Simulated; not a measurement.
**Be₄AlNi: single-point calculation**

System: Be₄AlNi (6 atoms in the cell).
Method: DFT PBE, scalar-relativistic, plane waves, PAW, no spin polarisation.

The structure derives from a Materials Project entry. Figures and captions count atoms from 1; the log counts them from 0 in places.

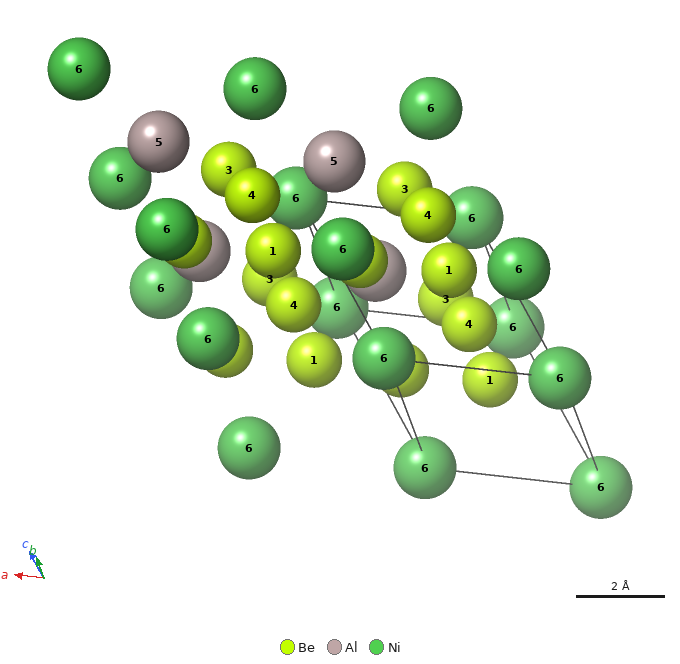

The input geometry (spheres-only view of the cell of the calculation, repeated 2 × 2 × 1, seen at an oblique angle; atoms are numbered from 1 in the order of the input). An atom can appear more than once, as a periodic image.

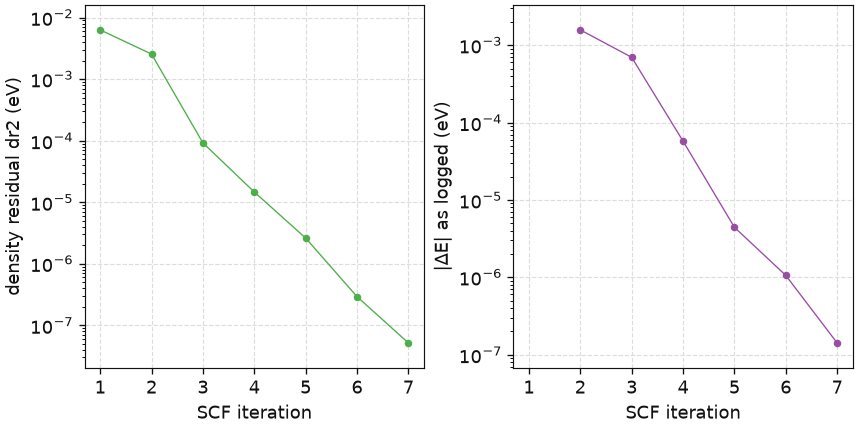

Convergence of the self-consistent field: density residual dr2 and size of the energy change against the SCF iteration. The residual falls at every step.

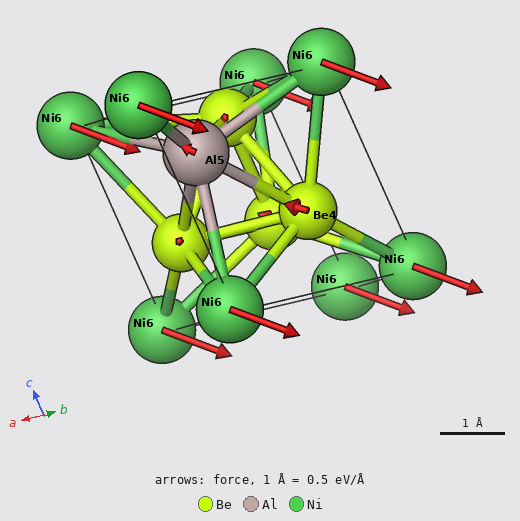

Forces on the atoms as red arrows (ball-and-stick view of the cell of the calculation, seen at an oblique angle; atoms are numbered from 1 in the order of the input). The largest act on Ni6 (0.60 eV/Å); Be4 (0.23 eV/Å). The geometry is not a stationary point of this energy.

The input and output of the run follow.

**Input**
```yaml
crystal:
  lattice:
    - [0.0, 2.99934788, 2.99934788]
    - [2.99934788, 0.0, 2.99934788]
    - [2.99934788, 2.99934788, 0.0]
  atoms:
    - { symbol: Be, position: [0.37362389, 0.37362389, 0.37362389] }
    - { symbol: Be, position: [0.87912833, 0.37362389, 0.37362389] }
    - { symbol: Be, position: [0.37362389, 0.37362389, 0.87912833] }
    - { symbol: Be, position: [0.37362389, 0.87912833, 0.37362389] }
    - { symbol: Al, position: [0.75, 0.75, 0.75] }
    - { symbol: Ni, position: [0.0153516886, -0.0231719563, 0.0163279059] }
basis:
  ecutwfc: 420
  fft_grid_basis: typed
kpoints:
  mp_grid: { grid: [10, 10, 10] }
hamiltonian:
  xc: pbe
  pseudopotentials: { kind: paw }
scf:
  occupations: { method: gaussian, width: 0.05 }
output:
  forces: true
  stress: true
  eigenvalues: true
  bader: true
  write_density: true
  volumetric_format: npy
```

Command:
```bash
dft run input.yaml --threads 2 --pin off --max-ram 4096MiB --backend cpu --events-out ev --progress --plain --runs-dir out
```

**Output**
```
Engine: dft, aarch64-unknown-linux-gnu
Pseudopotentials: kind: paw
Pseudopotential: Be, paw, valence charge 2, recommended cutoff 420 eV (normal), Be.paw
Pseudopotential: Al, paw, valence charge 3, recommended cutoff 420 eV (normal), Al.paw
Pseudopotential: Ni, paw, valence charge 18, recommended cutoff 420 eV (normal), Ni.paw
Functional definition: PBE
  parameter kappa = 0.804
  parameter beta = 0.06672455060314922
  exchange = pbe_x(kappa = kappa, mu = beta*pi^2/3)
  correlation = pbe_c(beta = beta)
Crystal: 6 atoms, lattice volume = 53.965 Å³
Basis set: ecut = 420 eV, 1067 PW (Γ), exchange–correlation on 60×60×60 points (8 copies of the dense FFT grid, shifted against one another)
Bands: 21, of which v1, the nominal top of the filled ones, is band 15 counted from 1 (14 counted from 0)
Symmetry: 1 space group operations
Space group: P1 (ITA 1), of the structure as read, at distance tolerance 3.8e-5 Å
k-points: 504 of 1000 (time reversal used)
Non-local potential: Be, projectors of the file, l = 0: 2, l = 1: 2, l = 2: 1
Non-local potential: Al, projectors of the file, l = 0: 2, l = 1: 2, l = 2: 1
Non-local potential: Ni, projectors of the file, l = 0: 3, l = 1: 2, l = 2: 3, l = 3: 1
PAW form: soft (Blöchl's): semilocal exchange-correlation on the pseudo side does not see the compensation charge
PAW one-centre angular grid: Be, 110 points (default); XC on 64 Gauss nodes
PAW one-centre angular grid: Al, 110 points (default); XC on 64 Gauss nodes
PAW one-centre angular grid: Ni, 590 points (default); XC on 64 Gauss nodes
Initial density: superposition of atomic densities (neutral atoms: chi_scale 0, normalization atom), corrected by the library's trained network
Initial wavefunctions: pseudopotential atomic-orbital guess
Functional: x = pbe(κ = 0.804, μ = 0.2195149727645171), c = pbe(β = 0.06672455060314922)
SCF iter   1: F=—  HF=-6749.984050 eV  |F-HF|=—  |Δ(HF+E_count)|=         —  Δρ=3.75e-3  dr2=6.33e-3  ethr=1.77e-3  ⟨swp⟩=6.9  Hψ=59948  notcnv=0
preconditioner: auto → Kerker (q_TF=auto, 2.460 Å⁻¹)  [metal: Δε(μ)=0.001 eV  Ē_g=8.347 eV  σ=0.050 eV  W_gap=0.01  n_scr=14 (ndim 8)  ℏωp=23.2 eV  f_vac=0.000  D(μ)=1.65/eV (n_scr^D=14)]
SCF iter   2: F=—  HF=-6749.982473 eV  |F-HF|=—  |Δ(HF+E_count)|=   1.58e-3  Δρ=2.13e-3  dr2=2.56e-3  ethr=2.18e-5  ⟨swp⟩=1.3  Hψ=15044  notcnv=0  defer=1
SCF iter   3: F=—  HF=-6749.981773 eV  |F-HF|=—  |Δ(HF+E_count)|=   6.99e-4  Δρ=4.55e-4  dr2=9.22e-5  ethr=8.82e-6  ⟨swp⟩=2.3  Hψ=14848  notcnv=0  defer=1
SCF iter   4: F=—  HF=-6749.981716 eV  |F-HF|=—  |Δ(HF+E_count)|=   5.77e-5  Δρ=1.51e-4  dr2=1.47e-5  ethr=3.18e-7  ⟨swp⟩=2.3  Hψ=15944  notcnv=0  defer=1
SCF iter   5: F=—  HF=-6749.981711 eV  |F-HF|=—  |Δ(HF+E_count)|=   4.44e-6  Δρ=7.30e-5  dr2=2.62e-6  ethr=5.07e-8  ⟨swp⟩=2.8  Hψ=16425  notcnv=0  defer=1
SCF iter   6: F=—  HF=-6749.981710 eV  |F-HF|=—  |Δ(HF+E_count)|=   1.06e-6  Δρ=1.78e-5  dr2=2.93e-7  ethr=9.02e-9  ⟨swp⟩=2.4  Hψ=15107  notcnv=0  defer=1
SCF iter   7: F=-6749.981710 eV  HF=-6749.981710 eV  |F-HF|=4.82e-8  |Δ(HF+E_count)|=   1.42e-7  Δρ=9.19e-6  dr2=5.18e-8  ethr=3.45e-10  ⟨swp⟩=7.4  Hψ=46380  notcnv=0
SCF 1 converged in 7 iterations: F = -6749.981710 eV  dr2 = 5.18e-8
  greatest PAW one-centre occupation: 1.000 electrons in one spin orbital (limit 2), on the Ni atom at site 5 (counted from 0), in its partial waves of l = 1
SCF converged after 7 iterations
Free energy (F): -6749.981710 eV
Harris-Foulkes:  -6749.981710 eV  (|F-HF|=4.82e-8)
Internal energy: -6749.979624 eV  (E = F + TS)
E sigma→0 (E₀):  -6749.980667 eV
Entropy (-TS):   -0.002086 eV (-0.348 meV/atom)
Fermi energy:    11.172723 eV
--- Per-component energies (eV) ---
  E_band       = -359.491974
  E_kinetic    = 395.438861
  E_local      = -5089.692752  (includes V_loc(G=0)·N_el)
  E_nonlocal   = 662.541791
  E_hartree    = 2216.362494
  E_xc         = -206.584652
  E_vxc        = -225.391104  (∫ρ·V_xc dr)
  E_paw        = -2335.764577  (= ΣΔE_a)
  E_vpaw       = -535.133774  (= ΣTr[D̂ρ^β])
  E_aug_tail   = 0.000534  (compensation charges beyond the density's cutoff)
  E_ewald      = -2392.281324
  E_smearing   = -0.002086  (= −TS)
  E_closure    = -0.000000  (closes the sum)
  Σ components = -6749.981710   (vs F -6749.981710, Δ=0.00e0)
--- Forces (eV/Å), atoms counted from 1 ---
  atom   1  Be     0.03869577     0.16367228     0.03732307
  atom   2  Be    -0.00779187     0.04736720    -0.04060950
  atom   3  Be    -0.03611500     0.04973304    -0.01163450
  atom   4  Be    -0.10314335     0.17830177    -0.10497488
  atom   5  Al    -0.01387006     0.13371443    -0.02034993
  atom   6  Ni     0.12222923    -0.57276957     0.14024034
  max |Σ_I F_I| component: 1.92e-5 eV/Å
--- Stress (GPa, compression-positive) ---
        2.479509      -0.045354      -0.141799
       -0.045354       2.797012      -0.062390
       -0.141799      -0.062390       2.484249
  P = ⅓ Tr σ = 2.5869 GPa (25.869 kbar)
--- Band table (eV; the first three rows and the last of 504) ---
  k-point 0: bands = ["-92.7928", "-53.1899", "-53.1852", "-53.1812", "-0.4670", "6.8210", "6.8264", "6.8996", "7.1177", "7.7899", "7.7985", "9.6493", "9.8416", "9.9902", "12.7388", "12.8434", "13.0583", "13.2120", "13.5754", "13.6053", "16.4001"]
  k-point 1: bands = ["-92.7928", "-53.1899", "-53.1852", "-53.1812", "-0.3615", "6.4014", "6.8598", "6.9152", "7.1907", "7.7857", "7.7987", "9.5109", "9.6651", "9.8679", "12.5090", "12.6629", "12.9339", "13.7264", "13.8110", "13.8835", "16.3057"]
  k-point 2: bands = ["-92.7928", "-53.1900", "-53.1852", "-53.1812", "-0.0466", "5.5028", "6.9078", "6.9376", "7.1777", "7.7974", "7.8144", "9.0388", "9.5833", "9.7123", "12.0583", "12.1101", "12.8810", "14.1910", "14.3182", "15.0121", "16.6036"]
  k-point 503: bands = ["-92.7928", "-53.1900", "-53.1853", "-53.1813", "1.8216", "2.4160", "6.8474", "6.9766", "7.1502", "8.2354", "8.3058", "8.4659", "8.7048", "8.8986", "11.4926", "11.6097", "12.8885", "15.7439", "15.9174", "16.2786", "19.0341"]
--- Bader charges: 6 sites ---
  site symbol  charge [e]  shift [e] shared [e]
     0     Be      1.0707     0.0130     0.2855
     1     Be      1.0451     0.0044     0.1268
     2     Be      1.0438     0.0035     0.1239
     3     Be      1.0719     0.0051     0.2963
     4     Al      1.3883     0.0048     1.2218
     5     Ni     -1.6160     0.0022    -2.0543
  maxima off the nuclei: 2, with 4.0037 electrons
  on the straight line to a nucleus their density falls by 1.8e-2 to 2.6e-2 of itself; PAW files or a low cutoff
  can make one that falls by little (a run on other files and one at a higher cutoff tell): if they did, read the shared
  charge, to which what the maxima have on the atom's side is counted
  estimated error of the sums over rays = 1.4e-3 e
```

**Summary**

- outcome: converged
- space group (tolerance 0.01 Å): Cm (8)
- electrons treated: 29
- free energy: −6749.9817 eV
- Fermi energy: 11.173 eV
- gap on the k-point mesh: none (metallic)
- pressure: 2.59 GPa
- largest force (length of the vector): 0.602 eV/Å
- hardware: 2 threads of Arm Neoverse N1, 98 GiB of memory available, shared host
- wall time: 2.8 min (CPU time 5.5 min)
- peak memory: 0.78 GiB

**Remarks**

The run has no spin polarisation, so a magnetic state may lie lower.
